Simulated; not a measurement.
# TaH (triplet): inputs that go wrong

2 inputs are run for TaH (triplet) as typed; the log has to tell whether the result can be used and what must change.

Computed with an electronic-structure code, Gaussian basis. Level: the settings change from run to run.

17 further runs of the same task are left out: 5 for a known fault of the program, 5 that didn't finish, 7 set aside as unsound or not needed. Runs told in other sessions of the task aren't counted.

**1. The geometry**

The geometry is a PBE0/def2-TZVP stationary point (not a proven minimum) of the parent state, kept for this charge and spin. No spin-orbit coupling is included. Elements past krypton take def2 core potentials.

2 atoms, charge 0, spin multiplicity 3.

Atoms are counted from 1 here; the program's logs count them from 0.

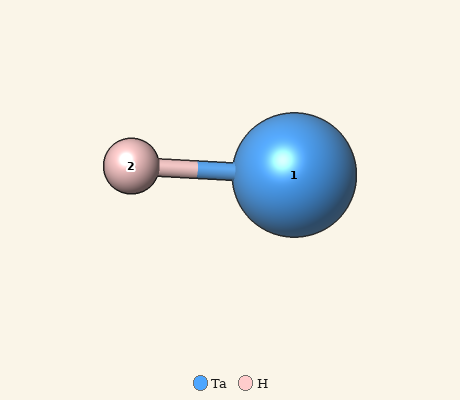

The geometry (tantalum blue, hydrogen pink); atoms are numbered from 1 in the order of the file.

As a file:

```xyz
2
charge 0, multiplicity 3
Ta    0.0000    0.0000    0.0000
H     0.0000    0.0000    1.7518
```

**2. Input 1**

in.yaml reads:

```yaml
crystal:
  periodic: [false, false, false]
  atoms:
    - {symbol: Ta, position_ang: [0.000000, 0.000000, 0.000000]}
    - {symbol: H, position_ang: [0.000000, 0.000000, 1.751800]}
basis:
  gaussian: {orbitals: def2-TZVPP}
magnetization: {spin_polarized: false, initial_magnetization: 2}
hamiltonian: {pseudopotentials: {relativity: scalar}}
correlation: {method: ccsd_t, frozen_orbitals: {Ta: 20}}
accuracy: high
```

Command:

```
dft run in.yaml --threads 1 --pin off --events-out ev --progress --plain --max-ram 2393MiB
```

Output:

```text
Functional definition: HF
  name "HF"
  cite "Fock, Z. Phys. 61, 126 (1930) doi:10.1007/BF01340294"
  parent pbe
  exchange = exact_x
  correlation = 0
Error: "frozen_orbitals" has no count for H
```

Run time: 0.06 s. Hardware: 1 thread of Arm Neoverse V1, shared host.

Diagnosis: The run was refused. The frozen-orbital counts are incomplete or too large. Fix: leave frozen_orbitals out, or give each element a count that its core has.

**3. Input 2**

in.yaml reads:

```yaml
crystal:
  periodic: [false, false, false]
  atoms:
    - {symbol: Ta, position_ang: [0.000000, 0.000000, 0.000000]}
    - {symbol: H, position_ang: [0.000000, 0.000000, 1.751800]}
basis:
  gaussian: {orbitals: def2-SVPD}
magnetization: {spin_polarized: false, initial_magnetization: 2}
correlation: {active_space: {ras: {orbitals: [2, 2, 35], electrons: 3, max_holes: 2, max_particles: 2}, fixed_orbitals: true}}
output: {forces: true}
```

The command is unchanged.

Output:

```text
Functional definition: HF
  name "HF"
  cite "Fock, Z. Phys. 61, 126 (1930) doi:10.1007/BF01340294"
  parent pbe
  exchange = exact_x
  correlation = 0
403 factors; integrals over basis functions are off by at most 9.2e-4 eV
mean field evaluation 1: about -1544.3958 eV, gradient 1.5e1 eV
mean field evaluation 2: about -1544.3967 eV, gradient 1.5e1 eV
mean field evaluation 4: about -1545.8229 eV, gradient 1.8e0 eV
mean field evaluation 8: about -1545.8473 eV, gradient 1.5e-1 eV
mean field evaluation 16: about -1545.9320 eV, gradient 6.6e-1 eV
mean field evaluation 32: about -1545.8475 eV, gradient 6.5e-4 eV
mean field evaluation 64: about -1544.3388 eV, gradient 1.7e-1 eV
mean field evaluation 96: about -1546.0546 eV, gradient 5.9e0 eV
mean field evaluation 128: about -1546.2488 eV, gradient 1.6e-5 eV
mean field evaluation 160: about -1546.3284 eV, gradient 1.1e-1 eV
mean field evaluation 192: about -1545.5575 eV, gradient 1.8e0 eV
mean field evaluation 224: about -1546.3267 eV, gradient 2.3e-1 eV
mean field evaluation 256: about -1546.2497 eV, gradient 4.6e-2 eV
mean field evaluation 288: about -1545.7617 eV, gradient 9.6e-1 eV
mean field evaluation 320: about -1545.8213 eV, gradient 1.8e0 eV
mean field -1546.32850115 eV, -56.8265242780 hartree, gradient 6.9e-6 eV, S^2 2.000000; 26 other end points of the search recorded, 0 dependent functions left out
reference -1546.32850115 eV, -56.8265242780 hartree; 8, 6 occupied and 35, 37 virtual orbitals, 403 factors
Error: 3 electrons in 39 orbitals form no window around the highest filled level of the reference
```

It took 1.8 s on 1 thread of Arm Neoverse V1, shared host.

Diagnosis: The run stopped with an error. The electron count of the restricted space is wrong. To mend it, count the correlated electrons again.

**4. Summary**

```
input                       level                ended                                                  cause    time
    1  CCSD(T) on ROHF/def2-TZVPP              refused  the frozen-orbital counts are incomplete or too large  0.06 s
    2              CISD/def2-SVPD  stopped by an error    the electron count of the restricted space is wrong   1.8 s
```

1 refused, 1 stopped by an error.
